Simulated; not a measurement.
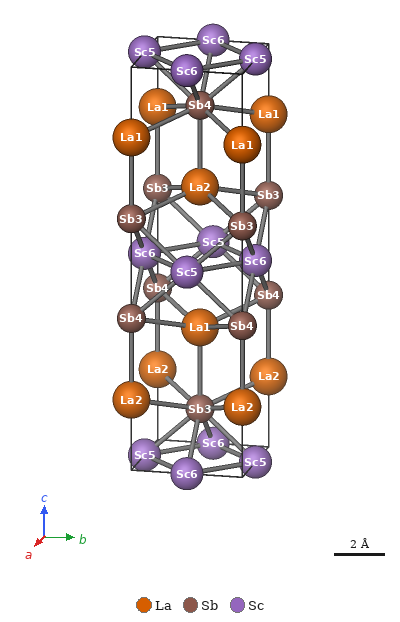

**Figure 1.** The input geometry (ball-and-stick view of the cell 2 times as large as that of the calculation, set on its symmetry axes, seen slightly off an axis; atoms are numbered from 1 in the order of the input). An atom can appear more than once, as a periodic image.

## Single-point calculation, with input and output: LaScSb

LaScSb (I4/mmm, 6 atoms in the cell), computed with DFT PBEsol, scalar-relativistic, plane waves, PAW, no spin polarisation.

The structure derives from a Materials Project entry. Figures and captions count atoms from 1; the log counts them from 0 in places.

### Input
```yaml
crystal:
  lattice:
    - [-2.28510836, 2.28510836, 8.40051871]
    - [2.28510836, -2.28510836, 8.40051871]
    - [2.28510836, 2.28510836, -8.40051871]
  atoms:
    - { symbol: La, position: [0.82526661, 0.82526661, 0.0] }
    - { symbol: La, position: [0.17473339, 0.17473339, 0.0] }
    - { symbol: Sb, position: [0.62371165, 0.62371165, 0.0] }
    - { symbol: Sb, position: [0.37628835, 0.37628835, 0.0] }
    - { symbol: Sc, position: [0.0, 0.5, 0.5] }
    - { symbol: Sc, position: [0.5, 0.0, 0.5] }
basis:
  ecutwfc: 420
kpoints:
  mp_grid: { grid: [6, 6, 6] }
hamiltonian:
  xc: pbesol
scf:
  occupations: { method: gaussian, width: 0.1 }
output:
  forces: true
  stress: true
  eigenvalues: true
```

Run on 8 threads of AMD EPYC (Zen 5), 32 GiB of memory available, shared host.

Run as:
```bash
dft run input.yaml --threads 8 --pin off --max-ram 14336MiB --backend cpu --events-out ev --progress --plain --runs-dir out
```

### Output
```
basis.fft_grid_basis auto: the FFT boxes are laid along the combinations [[1, 0, 1], [0, 1, 1], [0, 0, 1]] of the cell's own vectors, 4.570, 4.570 and 9.001 Å long. The dense box has 32×32×64 points. Along the cell's own vectors, as sized, it would have 64×64×64, 4.00 times as many. Of the 16 symmetry operations that the crystal satisfies within crystal.symmetry.tolerance (time reversal apart; of a slab, those that keep its plane) the dense box along the cell's own vectors carries 16, and the one as laid loses 12 of those. basis.fft_grid_basis: typed keeps the cell's own vectors: state it where this run's energies or levels are differenced outside the engine with another run's, or held beside a run that keeps those vectors.
Engine: dft, x86_64-unknown-linux-gnu
Pseudopotentials: kind: paw
Pseudopotential: La, paw, valence charge 11, recommended cutoff 420 eV (normal), La.paw
Pseudopotential: Sb, paw, valence charge 15, recommended cutoff 420 eV (normal), Sb.paw
Pseudopotential: Sc, paw, valence charge 11, recommended cutoff 420 eV (normal), Sc.paw
Functional definition: PBEsol
  exchange = pbesol_x
  correlation = pbesol_c
Crystal: 6 atoms, lattice volume = 175.461 Å³
Basis set: ecut = 420 eV, 3445 PW (Γ), FFT grids on a1+a3, a2+a3, a3, exchange–correlation on 64×64×128 points (8 copies of the dense FFT grid, shifted against one another)
Bands: 45, of which v1, the nominal top of the filled ones, is band 37 counted from 1 (36 counted from 0)
Symmetry: 16 space group operations
Space group: I4/mmm (ITA 139), of the structure as read, at distance tolerance 5.6e-5 Å
k-points: 30 of 216
Non-local potential: La, projectors of the file, l = 0: 3, l = 1: 2, l = 2: 2, l = 3: 3
Non-local potential: Sb, projectors of the file, l = 0: 2, l = 1: 2, l = 2: 2, l = 3: 2
Non-local potential: Sc, projectors of the file, l = 0: 3, l = 1: 2, l = 2: 3, l = 3: 1
PAW form: soft (Blöchl's): semilocal exchange-correlation on the pseudo side does not see the compensation charge
PAW frozen core: La, regenerated for the run's functional, and the local potential with it (the file was generated under x = pbe(κ = 0.804, μ = 0.2195149727645171), c = pbe(β = 0.06672455060314922))
PAW frozen core: Sb, regenerated for the run's functional, and the local potential with it (the file was generated under x = pbe(κ = 0.804, μ = 0.2195149727645171), c = pbe(β = 0.06672455060314922))
PAW frozen core: Sc, regenerated for the run's functional, and the local potential with it (the file was generated under x = pbe(κ = 0.804, μ = 0.2195149727645171), c = pbe(β = 0.06672455060314922))
PAW one-centre angular grid: La, 590 points (default); XC on 64 Gauss nodes
PAW one-centre angular grid: Sb, 590 points (default); XC on 64 Gauss nodes
PAW one-centre angular grid: Sc, 590 points (default); XC on 64 Gauss nodes
Initial density: superposition of atomic densities (neutral atoms: chi_scale 0, normalization atom), corrected by the library's trained network
Initial wavefunctions: pseudopotential atomic-orbital guess
Functional: x = pbesol(κ = 0.804, μ = 0.12345679012345678), c = pbesol(β = 0.046)
SCF iter   1: F=—  HF=-29366.823384 eV  |F-HF|=—  |Δ(HF+E_count)|=         —  Δρ=4.63e-3  dr2=8.95e-2  ethr=1.77e-3  ⟨swp⟩=8.2  Hψ=6292  notcnv=0
preconditioner: auto → Kerker (q_TF=auto, 2.363 Å⁻¹)  [metal: Δε(μ)=0.023 eV  Ē_g=4.291 eV  σ=0.100 eV  W_gap=0.13  n_scr=42 (ndim 8)  ℏωp=13.1 eV  f_vac=0.000  D(μ)=8.71/eV (n_scr^D=80)]
SCF iter   2: F=—  HF=-29366.817150 eV  |F-HF|=—  |Δ(HF+E_count)|=   6.23e-3  Δρ=2.51e-3  dr2=1.63e-2  ethr=1.21e-4  ⟨swp⟩=2.9  Hψ=2004  notcnv=0  defer=22
SCF iter   3: F=—  HF=-29366.814855 eV  |F-HF|=—  |Δ(HF+E_count)|=   2.30e-3  Δρ=1.26e-3  dr2=6.89e-3  ethr=2.20e-5  ⟨swp⟩=2.4  Hψ=2321  notcnv=0  defer=22
SCF iter   4: F=—  HF=-29366.813808 eV  |F-HF|=—  |Δ(HF+E_count)|=   1.05e-3  Δρ=2.78e-4  dr2=2.94e-4  ethr=9.31e-6  ⟨swp⟩=2.0  Hψ=1629  notcnv=0  defer=22
SCF iter   5: F=—  HF=-29366.813784 eV  |F-HF|=—  |Δ(HF+E_count)|=   2.46e-5  Δρ=1.26e-4  dr2=9.23e-5  ethr=3.98e-7  ⟨swp⟩=2.0  Hψ=1969  notcnv=0  defer=22
SCF iter   6: F=—  HF=-29366.813914 eV  |F-HF|=—  |Δ(HF+E_count)|=   1.30e-4  Δρ=3.31e-5  dr2=6.82e-6  ethr=1.25e-7  ⟨swp⟩=1.9  Hψ=1660  notcnv=0  defer=14
SCF iter   7: F=—  HF=-29366.813914 eV  |F-HF|=—  |Δ(HF+E_count)|=   3.15e-7  Δρ=6.49e-6  dr2=1.09e-7  ethr=9.21e-9  ⟨swp⟩=2.1  Hψ=2178  notcnv=0  defer=13
SCF iter   8: F=-29366.813914 eV  HF=-29366.813914 eV  |F-HF|=3.10e-9  |Δ(HF+E_count)|=   1.32e-8  Δρ=1.83e-6  dr2=7.39e-9  ethr=1.35e-10  ⟨swp⟩=15.3  Hψ=6566  notcnv=0
SCF 1 converged in 8 iterations: F = -29366.813914 eV  dr2 = 7.39e-9
  greatest PAW one-centre occupation: 0.998 electrons in one spin orbital (limit 2), on the Sc atom at site 5 (counted from 0), in its partial waves of l = 0
```

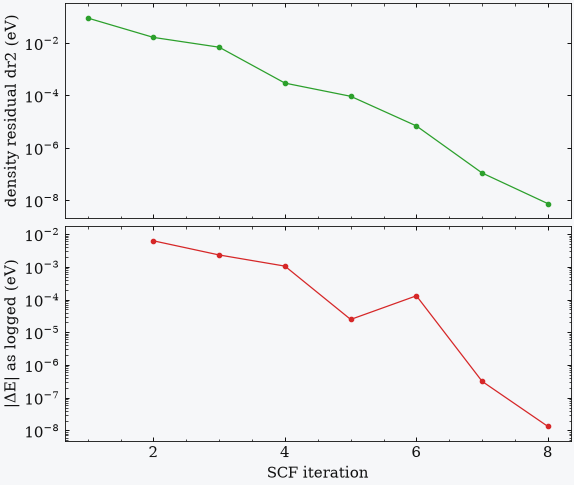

**Figure 2.** Convergence of the self-consistent field: density residual dr2 and size of the energy change against the SCF iteration. The residual falls at every step.

```
SCF converged after 8 iterations
Free energy (F): -29366.813914 eV
Harris-Foulkes:  -29366.813914 eV  (|F-HF|=3.10e-9)
Internal energy: -29366.768847 eV  (E = F + TS)
E sigma→0 (E₀):  -29366.791380 eV
Entropy (-TS):   -0.045067 eV (-7.511 meV/atom)
Fermi energy:    10.803192 eV
--- Per-component energies (eV) ---
  E_band       = -715.271024
  E_kinetic    = 1320.887417
  E_local      = -5904.216660  (includes V_loc(G=0)·N_el)
  E_nonlocal   = 1092.121063
  E_hartree    = 2439.081876
  E_xc         = -758.539450
  E_vxc        = -745.231878  (∫ρ·V_xc dr)
  E_paw        = -21524.269347  (= ΣΔE_a)
  E_vpaw       = -1356.996414  (= ΣTr[D̂ρ^β])
  E_aug_tail   = 0.000017  (compensation charges beyond the density's cutoff)
  E_ewald      = -6033.094545
  E_core_change = 1.260783  (= ΣΔE_core)
  E_smearing   = -0.045067  (= −TS)
  E_closure    = 0.000000  (closes the sum)
  Σ components = -29366.813914   (vs F -29366.813914, Δ=0.00e0)
--- Forces (eV/Å), atoms counted from 1 ---
  atom   1  La     0.00000000     0.00000000     0.15780882
  atom   2  La     0.00000000    -0.00000000    -0.15780882
  atom   3  Sb    -0.00000000    -0.00000000    -0.11229008
  atom   4  Sb     0.00000000     0.00000000     0.11229008
  atom   5  Sc     0.00000000     0.00000000    -0.00000000
  atom   6  Sc     0.00000000     0.00000000     0.00000000
  max |Σ_I F_I| component: 5.55e-17 eV/Å
--- Stress (GPa, compression-positive) ---
       -3.517199       0.000000       0.000000
        0.000000      -3.517199       0.000000
       -0.000000       0.000000      -3.439434
  P = ⅓ Tr σ = -3.4913 GPa (-34.913 kbar)
--- Band table (eV; the first three rows and the last of 30) ---
  k-point 0: bands = ["-38.8526", "-38.8071", "-22.1052", "-22.0611", "-17.8198", "-17.8198", "-17.7895", "-17.7561", "-17.7559", "-17.7495", "-17.7482", "-17.7482", "-17.7474", "-17.7428", "-17.6392", "-17.5824", "-17.5824", "-17.5397", "-17.4055", "-17.4055", "-5.8648", "-5.8287", "-5.8287", "-5.6836", "-5.6654", "-5.6654", "0.8060", "1.5546", "6.5437", "8.5795", "8.8176", "8.8176", "8.9867", "9.1804", "9.1804", "9.8949", "10.2870", "10.5541", "11.1162", "11.4079", "11.4079", "12.2459", "12.2657", "12.2854", "12.2983"]
  k-point 1: bands = ["-38.8468", "-38.8127", "-22.0965", "-22.0634", "-17.8155", "-17.7999", "-17.7907", "-17.7655", "-17.7575", "-17.7564", "-17.7491", "-17.7480", "-17.7468", "-17.7431", "-17.6138", "-17.5990", "-17.5484", "-17.5445", "-17.4615", "-17.3980", "-5.8868", "-5.8831", "-5.8695", "-5.7082", "-5.6888", "-5.6330", "1.0901", "1.6927", "6.8920", "7.9403", "8.1920", "8.3088", "8.5882", "8.5929", "9.5203", "10.3320", "10.7271", "10.9422", "11.0210", "11.3014", "11.6670", "12.1351", "12.1663", "12.2379", "12.2991"]
  k-point 2: bands = ["-38.8353", "-38.8239", "-22.0800", "-22.0687", "-17.8057", "-17.7948", "-17.7885", "-17.7717", "-17.7598", "-17.7554", "-17.7487", "-17.7468", "-17.7458", "-17.7434", "-17.6455", "-17.5754", "-17.5579", "-17.5543", "-17.4764", "-17.3725", "-5.9619", "-5.9503", "-5.8646", "-5.7364", "-5.7309", "-5.6427", "1.4525", "1.7229", "7.2098", "7.5110", "7.7084", "7.7743", "8.4627", "8.5865", "10.0422", "10.3987", "10.6105", "10.6150", "11.1227", "11.1985", "12.1365", "12.1898", "12.2113", "12.2581", "12.3815"]
  k-point 29: bands = ["-38.8526", "-38.8071", "-22.1055", "-22.0607", "-17.8199", "-17.8199", "-17.7894", "-17.7560", "-17.7559", "-17.7479", "-17.7479", "-17.7475", "-17.7469", "-17.7453", "-17.6391", "-17.5825", "-17.5825", "-17.5397", "-17.4055", "-17.4055", "-5.8537", "-5.8276", "-5.8276", "-5.6978", "-5.6666", "-5.6666", "1.0283", "1.3107", "6.4469", "8.6362", "8.6366", "8.6366", "9.2492", "9.4449", "9.4449", "9.5757", "10.5633", "10.9551", "11.0119", "11.7179", "11.7179", "11.9022", "11.9022", "11.9046", "12.2220"]
```

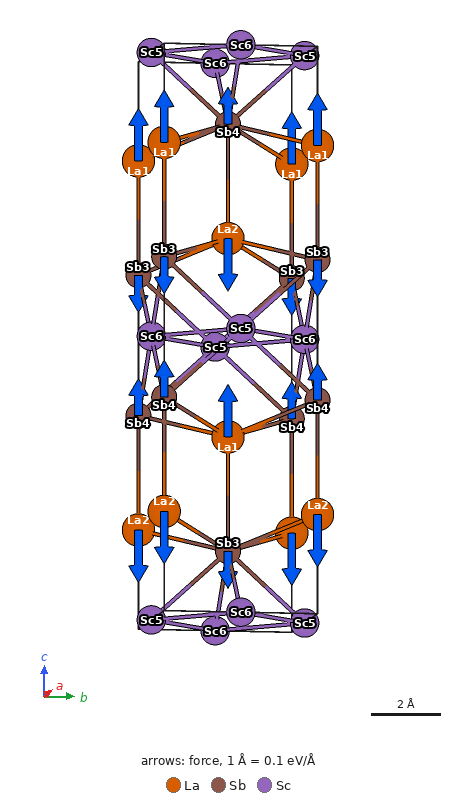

**Figure 3.** Forces on the atoms as blue arrows (ball-and-stick view of the cell 2 times as large as that of the calculation, set on its symmetry axes, seen at an oblique angle; atoms are numbered from 1 in the order of the input). The largest act on La1, La2 (0.16 eV/Å); Sb3, Sb4 (0.11 eV/Å). The geometry is not a stationary point of this energy.

### Key numbers

```tsv
quantity	value
outcome	converged
space group (tolerance 0.01 Å)	I4/mmm (139)
electrons treated	74
free energy	−29366.8139 eV
Fermi energy	10.803 eV
gap on the k-point mesh	none (metallic)
pressure	−3.49 GPa
largest force (length of the vector)	0.158 eV/Å
wall time	0.93 s (CPU time 6.1 s)
peak memory	0.92 GiB
```
